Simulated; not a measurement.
# HfSi2: convergence and level of theory in optics

Settings are changed, step by step, from a base run on HfSi2.

Main program and level: unnamed code; DFT, PBE, plane-wave PAW, default files, scalar-relativistic, independent-particle optical response without local fields.

**1. Set-up**

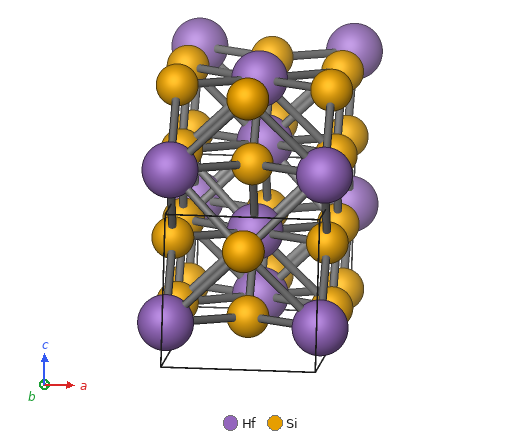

The cell as given, slightly off an axis (hafnium purple, silicon orange). 1×1×2 cells are drawn. This picture shows the conventional cell, with its axes. Some periodic images of atoms are drawn too.

**2. Spectrum**

The spectrum is a sum over vertical transitions between filled and empty bands at the fixed density, so many empty bands are needed.

input.yaml reads:

```yaml
crystal:
  lattice:
    - [1.836, -7.285, 0.0]
    - [1.836, 7.285, 0.0]
    - [0.0, 0.0, 3.641]
  atoms:
    - { symbol: Hf, position: [0.106, 0.894, 0.25] }
    - { symbol: Hf, position: [0.894, 0.106, 0.75] }
    - { symbol: Si, position: [0.75, 0.25, 0.25] }
    - { symbol: Si, position: [0.25, 0.75, 0.75] }
    - { symbol: Si, position: [0.441, 0.559, 0.25] }
    - { symbol: Si, position: [0.559, 0.441, 0.75] }
kpoints:
  mp_grid: { grid: [6, 6, 6] }
scf:
  occupations: { method: fermi_dirac, width: 0.05 }
hamiltonian:
  xc: pbe
  pseudopotentials: { kind: paw }
output:
  optics:
    e_range: [0, 20]
    de: 0.05
    sigma: 0.15
    drude_damping: 0.1
    nscf_kmesh: { grid: [6, 6, 6] }
    bands: { spectra_wanted_up_to: 20 }
```

Run with:

```console
dft run input.yaml --threads 4 --pin off --max-ram 8192MiB --backend cpu --events-out ev --progress --plain --runs-dir out
```

Numbers of over 12 decimals in the logs are rounded to 6 here.

The program printed:

```text
[...]
Crystal: 6 atoms, lattice volume = 97.399 Å³
Basis set: ecut = 420 eV, 1915 PW (Γ), FFT grids on a1+a2, a2, a3
Bands: 41, of which v1, the nominal top of the filled ones, is band 34 counted from 1 (33 counted from 0)
[...]
Space group: Cmcm (ITA 63), of the structure as read, at distance tolerance 4.6e-5 Å
k-points: 52 of 216
[...]
SCF 1 converged in 10 iterations: F = -33989.283436 eV  dr2 = 6.94e-12
[...]
SCF converged after 10 iterations
Free energy (F): -33989.283436 eV
[...]
Fermi energy:    15.694421 eV
[...]
(head of the table of spectra)
# intraband_term = drude
# n_periodic_directions = 3
# eps1_interband_at_0(xx yy zz xy xz yz) = 149.722125 81.210940 96.433138 0.000000 0.000000 0.000000
# eps1_interband_at_0_completed(xx yy zz) = 149.762248 81.251342 96.473932
# k_sum = mesh_cells
# eps2_relative_error = 0.0007
# drude_weight_relative_error = 0.0020
# eps1_interband_at_0_relative_error = 0.0168
# f_sum_interband_n_eff(xx yy zz) = 37.196330 37.828146 37.055770
# f_sum_interband_n_eff_momentum_only(xx yy zz) = 35.557577 36.378636 35.468034
# fermi_ev = 15.639704
# fermi_mp_grid = 6 6 6
# fermi_mp_shift = 0 0 0
# occupation_method = fermi_dirac
# smearing_width_ev = 5e-2
# drude_damping_ev = 1e-1
# drude_plasma_energy_squared_ev2(xx yy zz xy xz yz) = 17.775237 7.060191 19.493883 0.000000 0.000000 0.000000
# drude_plasma_energy_ev(xx yy zz) = 4.216069 2.657102 4.415188
# f_sum_intraband_n_eff(xx yy zz) = 1.255607 0.498718 1.377009
# f_sum_n_eff(xx yy zz) = 38.451937 38.326864 38.432779 of n_electrons = 68.000000
```

Wall time 6.7 min (4 threads of Arm Neoverse V1, shared host); peak memory 2 GiB.

This step gave:

```
main peak of the optical conductivity above 1 eV, first axis : 4.992 eV
Drude plasma energy, first axis                              : 4.216 eV
bands summed                                                 : 93
spectra valid up to                                          : 28.24 eV
program's estimate of the k-sum error in Im epsilon          : 0.07 %
electrons in the f-sum                                       : 38.45
```

The Im ε has structure finer than the step of the table below, so its rows give means over 2 eV, whole bins alone (the curve runs from 0.3 to 20 eV). Peaks (eV: height): E ∥ x 1.9: 29.4, 3.6: 22.3; E ∥ y 2.5: 34.2; E ∥ z 3.4: 26.1.

The Im ε by photon energy; means over each step:

```csv
photon energy (eV),E ∥ x,E ∥ y,E ∥ z
2,24.4,29.8,23.5
4,19.1,18.7,22.2
6,10.4,10.3,10.2
8,3.86,4.48,3.63
10,1.74,1.50,1.42
12,0.748,0.683,0.716
14,0.467,0.392,0.443
16,0.341,0.343,0.369
18,0.197,0.201,0.229
```

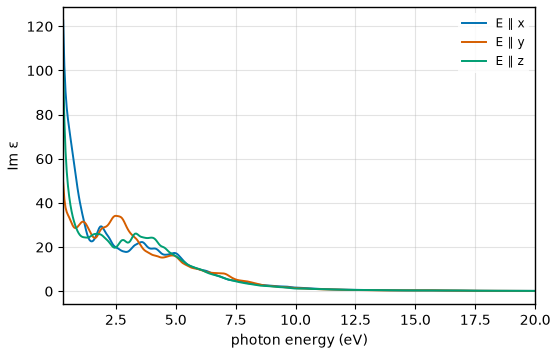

Im ε against photon energy.

**3. Functional LDA**

Another local or semilocal functional on the same cell shows how much of the result is the choice of functional.

This step: DFT, LDA, plane-wave PAW, default files, scalar-relativistic, independent-particle optical response without local fields.

Changes to input.yaml since step 2:

```diff
@@ -17,3 +17,3 @@
 hamiltonian:
-  xc: pbe
+  xc: lda
   pseudopotentials: { kind: paw }
```

The program printed:

```text
[...]
Crystal: 6 atoms, lattice volume = 97.399 Å³
Basis set: ecut = 420 eV, 1915 PW (Γ), FFT grids on a1+a2, a2, a3
Bands: 41, of which v1, the nominal top of the filled ones, is band 34 counted from 1 (33 counted from 0)
[...]
k-points: 52 of 216
[...]
SCF 1 converged in 10 iterations: F = -33392.192520 eV  dr2 = 3.96e-12
[...]
SCF converged after 10 iterations
Free energy (F): -33392.192520 eV
[...]
Fermi energy:    15.402239 eV
[...]
(head of the table of spectra)
# intraband_term = drude
# n_periodic_directions = 3
[...]
# eps1_interband_at_0_completed(xx yy zz) = 149.838085 81.230812 95.342800
# k_sum = mesh_cells
# eps2_relative_error = 0.0009
# drude_weight_relative_error = 0.0021
# eps1_interband_at_0_relative_error = 0.0212
# f_sum_interband_n_eff(xx yy zz) = 37.122037 37.743411 36.997379
# f_sum_interband_n_eff_momentum_only(xx yy zz) = 35.621462 36.433822 35.549244
# fermi_ev = 15.349079
# fermi_mp_grid = 6 6 6
# fermi_mp_shift = 0 0 0
# occupation_method = fermi_dirac
# smearing_width_ev = 5e-2
# drude_damping_ev = 1e-1
[...]
# drude_plasma_energy_ev(xx yy zz) = 4.195352 2.655182 4.365947
# f_sum_intraband_n_eff(xx yy zz) = 1.243297 0.497997 1.346465
# f_sum_n_eff(xx yy zz) = 38.365335 38.241409 38.343844 of n_electrons = 68.000000
```

Elapsed: 6.5 min, on 4 threads; peak memory 2 GiB.

This step gave:

| Item | Value |
| --- | --- |
| main peak of the optical conductivity above 1 eV, first axis | 4.936 eV |
| Drude plasma energy, first axis | 4.195 eV |
| spectra valid up to | 28.18 eV |
| program's estimate of the k-sum error in Im epsilon | 0.09 % |
| electrons in the f-sum | 38.37 |

The Im ε, E ∥ x has structure finer than the step of the table below, so its rows give means over 1 eV, whole bins alone (the curve runs from 0.3 to 20 eV). Peaks (eV: height): base run 1.9: 29.4, 3.6: 22.3; functional LDA 1.9: 29.4, 3.5: 22.6.

The runs together, line E ∥ x. Im ε, E ∥ x against photon energy; means over each step:

| photon energy (eV) | base run | functional LDA |
| --- | --- | --- |
| 1 | 43.7 | 43.5 |
| 2 | 25.1 | 25.1 |
| 3 | 19.4 | 20.0 |
| 4 | 19.6 | 19.8 |
| 5 | 15.8 | 16.0 |
| 6 | 10.0 | 10.0 |
| 7 | 6.11 | 5.98 |
| 8 | 3.76 | 3.59 |
| 9 | 2.50 | 2.42 |
| 10 | 1.73 | 1.67 |
| 11 | 1.09 | 1.05 |
| 12 | 0.708 | 0.680 |
| 13 | 0.595 | 0.591 |
| 14 | 0.453 | 0.441 |
| 15 | 0.381 | 0.386 |
| 16 | 0.341 | 0.339 |
| 17 | 0.268 | 0.261 |
| 18 | 0.190 | 0.188 |
| 19 | 0.158 | 0.156 |

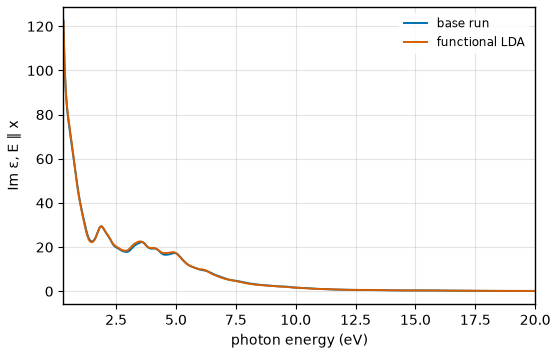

Im ε, E ∥ x against photon energy.

The conductivity's main peak above 1 eV goes from 4.99 to 4.94 eV and the Drude plasma energy along the first axis goes from 4.22 to 4.20 eV, at about the same cost.

**4. Spin-orbit coupling**

Spin-orbit coupling splits p, d and f bands, most on heavy atoms, and doubles the states to solve for.

This step: DFT, PBE, plane-wave PAW, default files, with spin-orbit coupling, independent-particle optical response without local fields.

Changes to input.yaml since step 3:

```diff
@@ -17,4 +17,7 @@
 hamiltonian:
-  xc: lda
-  pseudopotentials: { kind: paw }
+  xc: pbe
+  pseudopotentials: { kind: paw_fr }
+magnetization:
+  noncollinear: true
+  spin_orbit: true
 output:
```

The program printed:

```text
basis.fft_grid_basis auto: the FFT boxes are laid along the combinations [[1, 1, 0], [0, 1, 0], [0, 0, 1]] of the cell's own vectors, 3.672, 7.513 and 3.641 Å long. The dense box has 25×54×25 points. Along the cell's own vectors, as sized, it would have 54×54×25, 2.16 times as many. Of the 8 symmetry operations that the crystal satisfies within crystal.symmetry.tolerance (time reversal apart; of a slab, those that ke [...]
Engine: dft, aarch64-unknown-linux-gnu
Pseudopotentials: kind: paw_fr
Pseudopotential: Hf, paw_fr, valence charge 26, recommended cutoff 420 eV (normal), Hf.paw#standard-fr
Pseudopotential: Si, paw_fr, valence charge 4, recommended cutoff 420 eV (normal), Si.paw#standard-fr
Functional definition: PBE
  parameter kappa = 0.804
  parameter beta = 0.066725
  exchange = pbe_x(kappa = kappa, mu = beta*pi^2/3)
  correlation = pbe_c(beta = beta)
non-collinear run that drives no moment, with spin-orbit: no starting moment large enough to seed its density (crystal.atoms[].spin), no starting occupations that ask for one, no magnetisation constraint and no magnetic field, so the semilocal B_xc is pinned to zero
Crystal: 6 atoms, lattice volume = 97.399 Å³
Basis set: ecut = 420 eV, 1915 PW (Γ), FFT grids on a1+a2, a2, a3
Bands: 82, of which v1, the nominal top of the filled ones, is band 68 counted from 1 (67 counted from 0)
Symmetry: 8 space group operations + 8 with time reversal
Magnetic group: BNS 63.458 (UNI 556), of the structure as read, at distance tolerance 4.6e-5 Å
k-points: 52 of 216
Projection manifold: j_resolved (fully-relativistic pseudo-atomic orbitals)
Non-local potential: Hf, projectors of the file, l = 0: 3, l = 1: 4, l = 2: 4, l = 3: 6
Non-local potential: Si, projectors of the file, l = 0: 2, l = 1: 4, l = 2: 4
PAW form: soft (Blöchl's): semilocal exchange-correlation on the pseudo side does not see the compensation charge
PAW one-centre angular grid: Hf, 590 points (default); XC on 64 Gauss nodes
PAW one-centre angular grid: Si, 110 points (default); XC on 64 Gauss nodes
Initial density: superposition of atomic densities (chi_scale 0.1, normalization cell, long waves kept (reshape's long-wave potential 0.07 eV rms))
Initial wavefunctions: pseudopotential atomic-orbital guess
Functional: x = pbe(κ = 0.804, μ = 0.219515), c = pbe(β = 0.066725)
SCF iter   1: F=—  HF=-34026.975599 eV  |F-HF|=—  |Δ(HF+E_count)|=         —  Δρ=3.57e-2  dr2=2.20e0  dr2_m=0.00e0 (ungated)  ethr=3.10e-3  |M|=0.00e0 ∫|m|=0.00e0 μB  |m|>n=0.0e0 m-floor=0.0e0 τ_xc=0.0e0  β_m=0.30  ⟨swp⟩=5.9  Hψ=9468  notcnv=0  defer=24
preconditioner: auto → Kerker (q_TF=auto, 2.570 Å⁻¹)  [metal: Δε(μ)=0.038 eV  Ē_g=13.458 eV  σ=0.050 eV  W_gap=0.19  n_scr=30 (ndim 8)  ℏωp=29.1 eV  f_vac=0.000  D(μ)=2.01/eV (n_scr^D=14)]
spin=Noncollinear: Kerker preconditioning applied to the charge; magnetization (m_x, m_y, m_z) channels mix plain (no charge-response kernel on spin).
SCF iter   2: F=—  HF=-34026.810986 eV  |F-HF|=—  |Δ(HF+E_count)|=   1.65e-1  Δρ=2.74e-2  dr2=1.34e0  dr2_m=0.00e0 (ungated)  ethr=3.10e-3  |M|=0.00e0 ∫|m|=0.00e0 μB  |m|>n=0.0e0 m-floor=0.0e0 τ_xc=0.0e0  β_m=0.64  ⟨swp⟩=1.0  Hψ=2496  notcnv=0  defer=36
SCF iter   3: F=—  HF=-34026.559226 eV  |F-HF|=—  |Δ(HF+E_count)|=   2.52e-1  Δρ=3.75e-3  dr2=2.29e-2  dr2_m=0.00e0 (ungated)  ethr=1.98e-3  |M|=0.00e0 ∫|m|=0.00e0 μB  |m|>n=0.0e0 m-floor=0.0e0 τ_xc=0.0e0  β_m=0.82  ⟨swp⟩=2.6  Hψ=2908  notcnv=0  defer=62
SCF iter   4: F=—  HF=-34026.554133 eV  |F-HF|=—  |Δ(HF+E_count)|=   5.09e-3  Δρ=9.75e-4  dr2=1.62e-3  dr2_m=0.00e0 (ungated)  ethr=3.37e-5  |M|=0.00e0 ∫|m|=0.00e0 μB  |m|>n=0.0e0 m-floor=0.0e0 τ_xc=0.0e0  β_m=0.91  ⟨swp⟩=2.2  Hψ=3732  notcnv=0  defer=214
SCF iter   5: F=—  HF=-34026.554740 eV  |F-HF|=—  |Δ(HF+E_count)|=   6.07e-4  Δρ=8.67e-4  dr2=8.54e-4  dr2_m=0.00e0 (ungated)  ethr=2.39e-6  |M|=0.00e0 ∫|m|=0.00e0 μB  |m|>n=0.0e0 m-floor=0.0e0 τ_xc=0.0e0  β_m=0.91  ⟨swp⟩=2.0  Hψ=3796  notcnv=0  defer=214
SCF iter   6: F=—  HF=-34026.553847 eV  |F-HF|=—  |Δ(HF+E_count)|=   8.93e-4  Δρ=2.29e-4  dr2=7.07e-5  dr2_m=0.00e0 (ungated)  ethr=1.26e-6  |M|=0.00e0 ∫|m|=0.00e0 μB  |m|>n=0.0e0 m-floor=0.0e0 τ_xc=0.0e0  β_m=0.96  ⟨swp⟩=2.0  Hψ=3798  notcnv=0  defer=214
SCF iter   7: F=—  HF=-34026.553814 eV  |F-HF|=—  |Δ(HF+E_count)|=   3.33e-5  Δρ=5.36e-5  dr2=3.73e-6  dr2_m=0.00e0 (ungated)  ethr=1.04e-7  |M|=0.00e0 ∫|m|=0.00e0 μB  |m|>n=0.0e0 m-floor=0.0e0 τ_xc=0.0e0  β_m=0.98  ⟨swp⟩=2.0  Hψ=3375  notcnv=0  defer=214
SCF iter   8: F=—  HF=-34026.553710 eV  |F-HF|=—  |Δ(HF+E_count)|=   1.03e-4  Δρ=1.26e-5  dr2=2.78e-7  dr2_m=0.00e0 (ungated)  ethr=5.49e-9  |M|=0.00e0 ∫|m|=0.00e0 μB  |m|>n=0.0e0 m-floor=0.0e0 τ_xc=0.0e0  β_m=0.97  ⟨swp⟩=2.0  Hψ=3329  notcnv=0  defer=214
SCF iter   9: F=—  HF=-34026.553710 eV  |F-HF|=—  |Δ(HF+E_count)|=   3.40e-9  Δρ=3.28e-6  dr2=1.77e-8  dr2_m=0.00e0 (ungated)  ethr=4.10e-10  |M|=0.00e0 ∫|m|=0.00e0 μB  |m|>n=0.0e0 m-floor=0.0e0 τ_xc=0.0e0  β_m=0.99  ⟨swp⟩=2.0  Hψ=3396  notcnv=0  defer=214
SCF iter  10: F=—  HF=-34026.553710 eV  |F-HF|=—  |Δ(HF+E_count)|=   3.30e-9  Δρ=8.16e-7  dr2=1.08e-9  dr2_m=0.00e0 (ungated)  ethr=2.61e-11  |M|=0.00e0 ∫|m|=0.00e0 μB  |m|>n=0.0e0 m-floor=0.0e0 τ_xc=0.0e0  β_m=0.99  ⟨swp⟩=2.0  Hψ=3800  notcnv=0  defer=214
SCF iter  11: F=—  HF=-34026.553710 eV  |F-HF|=—  |Δ(HF+E_count)|=  9.46e-11  Δρ=1.87e-7  dr2=5.80e-11  dr2_m=0.00e0 (ungated)  ethr=1.59e-12  |M|=0.00e0 ∫|m|=0.00e0 μB  |m|>n=0.0e0 m-floor=0.0e0 τ_xc=0.0e0  β_m=1.00  ⟨swp⟩=2.0  Hψ=2407  notcnv=0  defer=214
SCF iter  12: F=-34026.553710 eV  HF=-34026.553710 eV  |F-HF|=7.28e-12  |Δ(HF+E_count)|=  7.28e-12  Δρ=5.31e-8  dr2=3.33e-12  dr2_m=0.00e0 (ungated)  ethr=1.00e-12  |M|=0.00e0 ∫|m|=0.00e0 μB  |m|>n=0.0e0 m-floor=0.0e0 τ_xc=0.0e0  ⟨swp⟩=9.8  Hψ=7544  notcnv=0
SCF 1 converged in 12 iterations: F = -34026.553710 eV  dr2 = 3.33e-12
[...]
NSCF: frozen V_eff on 52 k-points
```

Wall time 18 min (4 threads); peak memory 5.3 GiB.

The run was cut off at the time limit after its SCF cycle had converged; no result of it is taken.

**5. What came out**

* main peak of the optical conductivity above 1 eV, first axis: 4.99 eV
* Drude plasma energy, first axis: 4.22 eV

What this shows: The Drude plasma energy along the first axis changes by under 1 % in “functional LDA”. Along x the bare Drude plasma energy is 4.2 eV; Re ε first rises through zero at 1.33 eV, far lower, because interband transitions screen the carriers. Im ε is 25 there, so the loss peak at that energy is weak. In the base run ε includes the program's bounded estimate of what the bands above those summed add. The carriers' damping of 0.1 eV is typed, not computed; at 0.8 eV the carriers give 6 % of Im ε along the first axis; the rest comes from the sum over bands, which at low energy also holds close bands and the noise of the mesh. Spin-orbit coupling is left out of the base run although heavy atoms are present. The Fermi-Dirac width of 0.05 eV acts as an electron temperature of 580 K in the carriers' term. Besides steps told in other documents, this task had 1 step that ran out of time; those not told in a step above aren't shown.

[Logs are printed without paths, hosts, clocks, repeated set-up lines and the standing remarks that a program may print on its own settings, such as how far it seeks lower states.]

[Hosts, paths, dates, database ids (printed as entryN), source tags and the programs' standing remarks are cut or masked in the printed files.]
